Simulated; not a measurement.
# BCl+ (doublet): correlated methods under varied settings at distance B1–Cl2 = 1.752 Å

Aim: run BCl+ (doublet) at one geometry under a spread of methods and options, and see what each costs and gives.

Program: an electronic-structure code, Gaussian basis. Level of theory: the settings change from run to run. These are calculated values, not measurements.

14 further runs of the same task are left out: 14 that didn't finish.

## (1) The system

The geometry derives from a PBE0/def2-TZVP stationary point (not a proven minimum). One bond is set to the value named and the two fragments are kept rigid.

2 atoms, charge 1, spin multiplicity 2.

Atoms are counted from 1 here; the program's logs count them from 0.

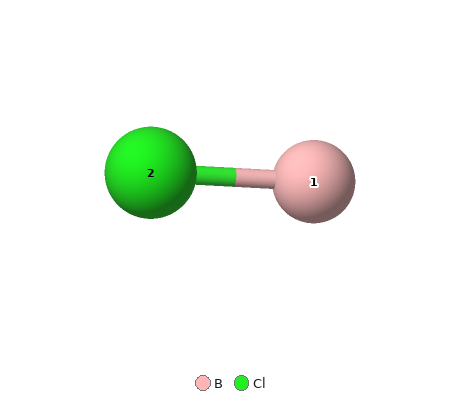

The geometry (boron pink, chlorine green); atoms are numbered from 1 in the order of the file.

## (2) CISDT/6-31G

in.yaml reads:

```yaml
crystal:
  periodic: [false, false, false]
  atoms:
    - {symbol: B, position_ang: [0.000000, 0.000000, 0.000000]}
    - {symbol: Cl, position_ang: [0.000000, 0.000000, 1.752000]}
basis:
  gaussian: {orbitals: 6-31G}
total_charge: 1
magnetization: {spin_polarized: false, initial_magnetization: 1}
correlation: {active_space: {ras: {orbitals: [4, 1, 11], electrons: 9, max_holes: 3, max_particles: 3}, fixed_orbitals: true}}
accuracy: high
scf: {lower_state_search: light}
output: {forces: true}
```

Started as:

```bash
> dft run in.yaml --threads 1 --pin off --events-out ev --progress --plain --max-ram 2393MiB
```

Log:

```text
Functional definition: HF
  name "HF"
  cite "Fock, Z. Phys. 61, 126 (1930) doi:10.1007/BF01340294"
  parent pbe
  exchange = exact_x
  correlation = 0
446 factors; integrals over basis functions are off by at most 3.9e-9 eV
mean field evaluation 1: about -13159.2914 eV, gradient 2.5e1 eV
mean field evaluation 2: about -13159.3591 eV, gradient 2.5e1 eV
mean field evaluation 4: about -13162.7267 eV, gradient 2.4e0 eV
mean field evaluation 8: about -13162.8863 eV, gradient 1.1e-1 eV
mean field evaluation 16: about -13162.8864 eV, gradient 5.6e-8 eV
mean field evaluation 32: about -13159.6642 eV, gradient 2.2e-1 eV
mean field -13162.88644662 eV, -483.7271547883 hartree, gradient 5.6e-8 eV, S^2 0.750000; 3 other end points of the search recorded, 0 dependent functions left out
reference -13162.88644662 eV, -483.7271547883 hartree; 11, 10 occupied and 11, 12 virtual orbitals, 446 factors
state -13165.47915474 eV, -483.8224350545 hartree
the calculation of the forces begins
Total energy: -13165.47915474 eV, -483.8224350545 hartree
Atom 0 at     0.000000     0.000000     0.000000 Å, force    -0.000000    -0.000000     1.922799 eV/Å
Atom 1 at     0.000000     0.000000     1.752000 Å, force     0.000000     0.000000    -1.922799 eV/Å
Dipole moment:    -0.000000     0.000000    -0.820723 e Å
```

It took 1.6 s on 1 thread of AMD EPYC 7R43, shared host.

From the report: 18,988 determinants.

## (3) NEVPT4(SD)(3,9)/6-31G

in.yaml reads:

```yaml
crystal:
  periodic: [false, false, false]
  atoms:
    - {symbol: B, position_ang: [0.000000, 0.000000, 0.000000]}
    - {symbol: Cl, position_ang: [0.000000, 0.000000, 1.752000]}
basis:
  gaussian: {orbitals: 6-31G}
total_charge: 1
magnetization: {spin_polarized: false, initial_magnetization: 1}
correlation: {method: fic_nevpt4_sd, electrons: outside_noble_gas, active_space: {window: {electrons: 3, orbitals: 9}}}
scf: {lower_state_search: off}
```

The command is unchanged.

Log, shortened:

```text
Functional definition: HF
  name "HF"
  cite "Fock, Z. Phys. 61, 126 (1930) doi:10.1007/BF01340294"
  parent pbe
[...]
266 factors; integrals over basis functions are off by at most 1.6e-4 eV
[...]
mean field -13162.88627997 eV, -483.7271486641 hartree, gradient 2.6e-6 eV, S^2 0.750000; 0 other end points of the search recorded, 0 dependent functions left out
reference -13162.88627997 eV, -483.7271486641 hartree; 11, 10 occupied and 11, 12 virtual orbitals, 266 factors
state -13163.60529499 eV, -483.7535719789 hartree
state -13163.60529499 eV, -483.7535719789 hartree; corrected -13165.40819836 eV, -483.8198274556 hartree
WARN: 1 active orbitals are nearly empty or full. The corrections depend on them more than the energy does, and are more stable in an active space without them
Total energy: -13165.40819836 eV, -483.8198274556 hartree
Checks for a lower state left out: stability, starts, cluster_reference, orbital_swaps, neighbouring_geometries, increment
```

Wall time 2.5 s (1 thread of AMD EPYC 7R43, shared host); peak memory 0.31 GiB.

From the report: 162 determinants; active occupations 1.96, 0.99, 0.02, 0.01, 0.01, 0.00, 0.00, 0.00, 0.00. The report marks this result as in doubt.

## (4) MP2 on UHF/6-31G

in.yaml reads:

```yaml
crystal:
  periodic: [false, false, false]
  atoms:
    - {symbol: B, position_ang: [0.000000, 0.000000, 0.000000]}
    - {symbol: Cl, position_ang: [0.000000, 0.000000, 1.752000]}
basis:
  gaussian: {orbitals: 6-31G}
total_charge: 1
magnetization: {spin_polarized: true, initial_magnetization: 1}
hamiltonian: {pseudopotentials: {relativity: scalar}}
correlation: {method: mp2, electrons: outside_noble_gas}
scf: {lower_state_search: off}
output: {forces: true}
```

Launched as before.

Log, shortened:

```text
Functional definition: HF
  name "HF"
  cite "Fock, Z. Phys. 61, 126 (1930) doi:10.1007/BF01340294"
  parent pbe
[...]
266 factors; integrals over basis functions are off by at most 1.6e-4 eV
[...]
mean field -13197.10641667 eV, -484.9847154927 hartree, gradient 9.2e-6 eV, S^2 0.762912; 0 other end points of the search recorded, 0 dependent functions left out
6 core orbitals not correlated: weight in the atoms' cores, before any rotation towards them, 1.000 or more for the frozen orbitals, at most 0.000 for the correlated occupied ones
reference -13197.10641667 eV, -484.9847154927 hartree; 5, 4 occupied and 11, 12 virtual orbitals, 266 factors
second order -2.10542785 eV of doubles, -0.00000000 eV of singles
[...]
Total energy: -13199.21184453 eV, -485.0620885392 hartree
Relativity: scalar
Atom 0 at     0.000000     0.000000     0.000000 Å, force     0.000000     0.000000     2.589907 eV/Å
Atom 1 at     0.000000     0.000000     1.752000 Å, force    -0.000000    -0.000000    -2.589907 eV/Å
Dipole moment:    -0.000000    -0.000000    -0.836947 e Å
Checks for a lower state left out: starts, cluster_reference, orbital_swaps, neighbouring_geometries, increment
```

Run time: 0.27 s. Hardware: 1 thread of AMD EPYC 7R43, shared host.

From the report: ⟨S²⟩ of the determinant 0.763 (pure doublet: 0.75).

## (5) MP2 on UHF/aug-cc-pVDZ

in.yaml reads:

```yaml
crystal:
  periodic: [false, false, false]
  atoms:
    - {symbol: B, position_ang: [0.000000, 0.000000, 0.000000]}
    - {symbol: Cl, position_ang: [0.000000, 0.000000, 1.752000]}
basis:
  gaussian: {orbitals: aug-cc-pVDZ}
total_charge: 1
magnetization: {spin_polarized: true, initial_magnetization: 1}
correlation: {method: mp2, electrons: valence}
output: {forces: true}
```

The command is unchanged.

Log, shortened:

```text
Functional definition: HF
  name "HF"
  cite "Fock, Z. Phys. 61, 126 (1930) doi:10.1007/BF01340294"
  parent pbe
[...]
496 factors; integrals over basis functions are off by at most 7.7e-4 eV
[...]
mean field -13164.90952019 eV, -483.8015013708 hartree, gradient 5.4e-6 eV, S^2 0.759604; 3 other end points of the search recorded, 0 dependent functions left out
6 core orbitals not correlated: weight in the atoms' cores, before any rotation towards them, 1.000 or more for the frozen orbitals, at most 0.000 for the correlated occupied ones
reference -13164.90952019 eV, -483.8015013708 hartree; 5, 4 occupied and 39, 40 virtual orbitals, 496 factors
second order -4.94888987 eV of doubles, -0.00000000 eV of singles
[...]
Total energy: -13169.85841006 eV, -483.9833697190 hartree
Atom 0 at     0.000000     0.000000     0.000000 Å, force    -0.000000     0.000000     3.916978 eV/Å
Atom 1 at     0.000000     0.000000     1.752000 Å, force     0.000000    -0.000000    -3.916978 eV/Å
Dipole moment:     0.000000     0.000000    -0.769875 e Å
```

It took 1 s on 1 thread of AMD EPYC 7R43, shared host.

From the report: ⟨S²⟩ of the determinant 0.760 (pure doublet: 0.75).

## (6) HF/def2-mTZVP

in.yaml reads:

```yaml
crystal:
  periodic: [false, false, false]
  atoms:
    - {symbol: B, position_ang: [0.000000, 0.000000, 0.000000]}
    - {symbol: Cl, position_ang: [0.000000, 0.000000, 1.752000]}
basis:
  gaussian: {orbitals: def2-mTZVP}
total_charge: 1
magnetization: {spin_polarized: false, initial_magnetization: 1}
hamiltonian: {xc: hf}
output: {orbitals: {seedname: orbitals}}
```

Same command.

Log:

```text
Functional definition: HF
  name "HF"
  cite "Fock, Z. Phys. 61, 126 (1930) doi:10.1007/BF01340294"
  parent pbe
  exchange = exact_x
  correlation = 0
362 factors; integrals over basis functions are off by at most 1.1e-3 eV
mean field evaluation 1: about -13161.7194 eV, gradient 2.6e1 eV
mean field evaluation 2: about -13161.7223 eV, gradient 2.6e1 eV
mean field evaluation 4: about -13164.7248 eV, gradient 2.6e0 eV
mean field evaluation 8: about -13164.8658 eV, gradient 8.7e-5 eV
mean field evaluation 16: about -13164.8658 eV, gradient 1.1e-5 eV
mean field -13164.86576032 eV, -483.7998932251 hartree, gradient 1.1e-5 eV, S^2 0.750000; 0 other end points of the search recorded, 0 dependent functions left out
reference -13164.86576032 eV, -483.7998932251 hartree; 11, 10 occupied and 30, 31 virtual orbitals, 362 factors
Total energy: -13164.86576032 eV, -483.7998932251 hartree
```

Wall time 0.27 s (1 thread of AMD EPYC 7R43, shared host).

## (7) NEVPT4(SD)(1,2)/6-31G

in.yaml reads:

```yaml
crystal:
  periodic: [false, false, false]
  atoms:
    - {symbol: B, position_ang: [0.000000, 0.000000, 0.000000]}
    - {symbol: Cl, position_ang: [0.000000, 0.000000, 1.752000]}
basis:
  gaussian: {orbitals: 6-31G}
total_charge: 1
magnetization: {spin_polarized: false, initial_magnetization: 1}
correlation: {method: fic_nevpt4_sd, electrons: outside_noble_gas, active_space: {window: {electrons: 1, orbitals: 2}}}
```

Launched as before.

Log, shortened:

```text
Functional definition: HF
  name "HF"
  cite "Fock, Z. Phys. 61, 126 (1930) doi:10.1007/BF01340294"
  parent pbe
[...]
266 factors; integrals over basis functions are off by at most 1.6e-4 eV
[...]
mean field -13162.88627997 eV, -483.7271486641 hartree, gradient 2.6e-6 eV, S^2 0.750000; 3 other end points of the search recorded, 0 dependent functions left out
reference -13162.88627997 eV, -483.7271486641 hartree; 11, 10 occupied and 11, 12 virtual orbitals, 266 factors
state -13162.88627997 eV, -483.7271486641 hartree
state -13162.88627997 eV, -483.7271486641 hartree; corrected -13165.38069116 eV, -483.8188165847 hartree
WARN: 1 active orbitals are nearly empty or full. The corrections depend on them more than the energy does, and are more stable in an active space without them
Total energy: -13165.38069116 eV, -483.8188165847 hartree
```

It took 0.6 s on 1 thread of AMD EPYC 7R43, shared host.

From the report: 1 determinant; active occupations 1.00, 0.00. The report marks this result as in doubt.

## (8) BCCD(T) on ROHF/6-31G

in.yaml reads:

```yaml
crystal:
  periodic: [false, false, false]
  atoms:
    - {symbol: B, position_ang: [0.000000, 0.000000, 0.000000]}
    - {symbol: Cl, position_ang: [0.000000, 0.000000, 1.752000]}
basis:
  gaussian: {orbitals: 6-31G, fitting: {mean_field: def2-universal-jkfit}}
total_charge: 1
magnetization: {spin_polarized: false, initial_magnetization: 1}
correlation: {method: bccd_t, electrons: all}
accuracy: high
output: {forces: true}
```

Launched as before.

Log, shortened:

```text
Functional definition: HF
  name "HF"
  cite "Fock, Z. Phys. 61, 126 (1930) doi:10.1007/BF01340294"
  parent pbe
[...]
203 factors; integrals over basis functions are off by at most 1.9e-3 eV
[...]
mean field -13162.88602112 eV, -483.7271391516 hartree, gradient 1.8e-8 eV, S^2 0.750000; 3 other end points of the search recorded, 0 dependent functions left out
[...]
determinant -13162.88602112 eV, -483.7271391516 hartree, with singles and doubles -13165.49759868 eV, -483.8231128567 hartree
determinant -13159.66434257 eV, -483.6087446487 hartree, with singles and doubles -13162.35500034 eV, -483.7076244977 hartree
reference -13162.88602112 eV, -483.7271391516 hartree; 11, 10 occupied and 11, 12 virtual orbitals, 203 factors
second order -2.21125547 eV of doubles, -0.02230301 eV of singles
cycle   1  -2.55353602 eV  change    5.8e-2 eV  update   3.4e-2
[...]
cycle  20  -2.54654398 eV  change  -2.8e-10 eV  update  8.3e-10
perturbative correction -0.22217706 eV, -0.0081648563 hartree
[...]
Total energy: -13165.65474216 eV, -483.8288877730 hartree
Atom 0 at     0.000000     0.000000     0.000000 Å, force     0.000000    -0.000000     1.919507 eV/Å
Atom 1 at     0.000000     0.000000     1.752000 Å, force    -0.000000     0.000000    -1.919507 eV/Å
Dipole moment:    -0.000000    -0.000000    -0.801056 e Å
```

Wall time 2.6 s (1 thread of AMD EPYC 7R43, shared host).

From the report: correlation -2.7687 eV; largest double amplitude 0.05.

## (9) MP2 on ROHF/STO-3G

in.yaml reads:

```yaml
crystal:
  periodic: [false, false, false]
  atoms:
    - {symbol: B, position_ang: [0.000000, 0.000000, 0.000000]}
    - {symbol: Cl, position_ang: [0.000000, 0.000000, 1.752000]}
basis:
  gaussian: {orbitals: STO-3G}
total_charge: 1
magnetization: {spin_polarized: false, initial_magnetization: 1}
correlation: {method: mp2, electrons: outside_noble_gas}
```

Launched as before.

Log:

```text
Functional definition: HF
  name "HF"
  cite "Fock, Z. Phys. 61, 126 (1930) doi:10.1007/BF01340294"
  parent pbe
  exchange = exact_x
  correlation = 0
157 factors; integrals over basis functions are off by at most 4.3e-5 eV
mean field evaluation 1: about -13018.9208 eV, gradient 2.1e1 eV
mean field evaluation 2: about -13018.9337 eV, gradient 2.1e1 eV
mean field evaluation 4: about -13022.6008 eV, gradient 2.5e0 eV
mean field evaluation 8: about -13022.7164 eV, gradient 2.3e-2 eV
mean field evaluation 16: about -13018.9461 eV, gradient 2.8e-6 eV
mean field -13022.71636631 eV, -478.5759993477 hartree, gradient 1.1e-6 eV, S^2 0.750000; 3 other end points of the search recorded, 0 dependent functions left out
mean field evaluation 32: about -13022.6524 eV, gradient 2.3e0 eV
6 core orbitals not correlated: weight in the atoms' cores, before any rotation towards them, 1.000 or more for the frozen orbitals, at most 0.000 for the correlated occupied ones
reference -13022.71636631 eV, -478.5759993477 hartree; 5, 4 occupied and 3, 4 virtual orbitals, 157 factors
second order -1.15750271 eV of doubles, -0.01893643 eV of singles
Total energy: -13023.89280545 eV, -478.6192326887 hartree
```

Run time: 0.15 s. Hardware: 1 thread of AMD EPYC 7R43, shared host.

## (10) BCCD(T) on UHF/def2-SVP

in.yaml reads:

```yaml
crystal:
  periodic: [false, false, false]
  atoms:
    - {symbol: B, position_ang: [0.000000, 0.000000, 0.000000]}
    - {symbol: Cl, position_ang: [0.000000, 0.000000, 1.752000]}
basis:
  gaussian: {orbitals: def2-SVP}
total_charge: 1
magnetization: {spin_polarized: true, initial_magnetization: 1}
correlation: {method: bccd_t, electrons: all}
scf: {lower_state_search: off}
output: {forces: true}
```

The command is unchanged.

Log, shortened:

```text
Functional definition: HF
  name "HF"
  cite "Fock, Z. Phys. 61, 126 (1930) doi:10.1007/BF01340294"
  parent pbe
[...]
306 factors; integrals over basis functions are off by at most 9.0e-4 eV
[...]
mean field -13160.14706937 eV, -483.6264845314 hartree, gradient 5.7e-6 eV, S^2 0.759676; 0 other end points of the search recorded, 0 dependent functions left out
reference -13160.14706937 eV, -483.6264845314 hartree; 11, 10 occupied and 21, 22 virtual orbitals, 306 factors
second order -5.00985288 eV of doubles, -0.00000000 eV of singles
cycle   1  -5.23716244 eV  change   -2.3e-1 eV  update   8.5e-2
[...]
cycle  14  -5.44483229 eV  change   -1.4e-6 eV  update   1.4e-6
perturbative correction -0.27316347 eV, -0.0100385723 hartree
[...]
Total energy: -13165.86506513 eV, -483.8366169997 hartree
Atom 0 at     0.000000     0.000000     0.000000 Å, force     0.000000     0.000000     4.096084 eV/Å
Atom 1 at     0.000000     0.000000     1.752000 Å, force    -0.000000     0.000000    -4.096084 eV/Å
Dipole moment:     0.000000     0.000000    -0.751572 e Å
Checks for a lower state left out: starts, cluster_reference, orbital_swaps, neighbouring_geometries, increment
```

Run time: 4.8 s. Hardware: 1 thread of AMD EPYC 7R43, shared host.

From the report: ⟨S²⟩ of the determinant 0.760 (pure doublet: 0.75); correlation -5.7180 eV; largest double amplitude 0.05.

## (11) The runs in one table

Where basis and cores are those of an earlier FCI/6-31G run (-13165.5805 eV), and the state is the same kind, the miss against it is given. † marks a result that the program doubts.

| level | correlated | functions | energy (eV) | from FCI (meV) | time |
| --- | --- | --- | --- | --- | --- |
| CISDT/6-31G | outside noble gas | 22 | -13165.4792 | 101.4 | 1.6 s |
| NEVPT4(SD)(3,9)/6-31G † | outside noble gas | 22 | -13165.4082 | 172.3 | 2.5 s |
| MP2 on UHF/6-31G (relativity set) | outside noble gas | 22 | -13199.2118 |  | 0.27 s |
| MP2 on UHF/aug-cc-pVDZ | valence | 50 | -13169.8584 |  | 1 s |
| HF/def2-mTZVP |  | 41 | -13164.8658 |  | 0.27 s |
| NEVPT4(SD)(1,2)/6-31G † | outside noble gas | 22 | -13165.3807 | 199.8 | 0.6 s |
| BCCD(T) on ROHF/6-31G | all | 22 | -13165.6547 |  | 2.6 s |
| MP2 on ROHF/STO-3G | outside noble gas | 14 | -13023.8928 |  | 0.15 s |
| BCCD(T) on UHF/def2-SVP | all | 32 | -13165.8651 |  | 4.8 s |

## (12) Results

| quantity | value |
| --- | --- |
| runs | 9 |
| quickest | MP2 on ROHF/STO-3G, 0.15 s |
| slowest | BCCD(T) on UHF/def2-SVP, 4.8 s |

In words: Total energies in different bases, with other cores or another treatment of relativity can't be set against each other. BCCD(T) on UHF/def2-SVP took 32 times as long as MP2 on ROHF/STO-3G; the jobs differ in more than the method. Among the correlated runs with a miss given, it spans +101 to +200 meV.
